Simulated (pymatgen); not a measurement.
# Reading strain from powder lines: CaCu₂As₂

CaCu₂As₂ (space group I4/mmm, No. 139); a = 4.070 Å and c = 10.755 Å (computed by DFT). Kinematic patterns for X-rays of 0.4592 Å, computed for this cell and for copies with all axes scaled by −2.0 % and −1.0 %.

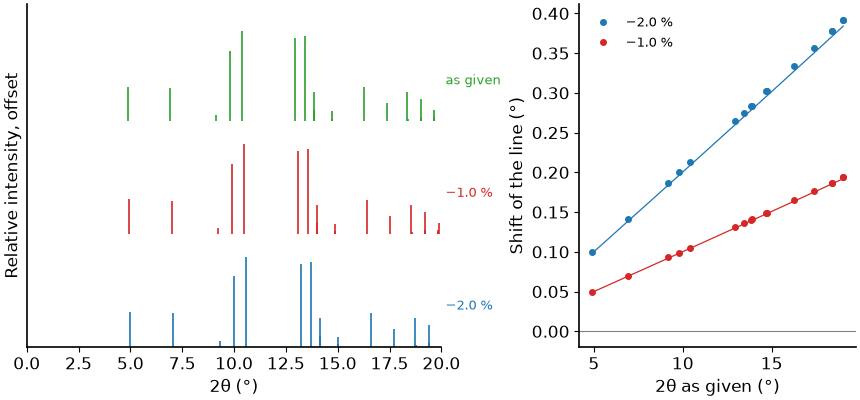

When every axis shrinks by 2.0 %, (002) at 4.89° moves by 0.10° and (215) at 19.02° by 0.39°. Differentiating Bragg's law gives Δ(2θ) = −2 tan θ · Δd/d (the curves on the right), so the same strain shifts lines at high angles most. That's why lattice constants are best taken from them. The run says nothing on whether this crystal structure is the stable one.

Wall times of the underlying runs (pymatgen, X-ray powder pattern, CaCu2As2): 3 runs, 1.2 s each, on 1 thread of Arm Neoverse V2, shared host.
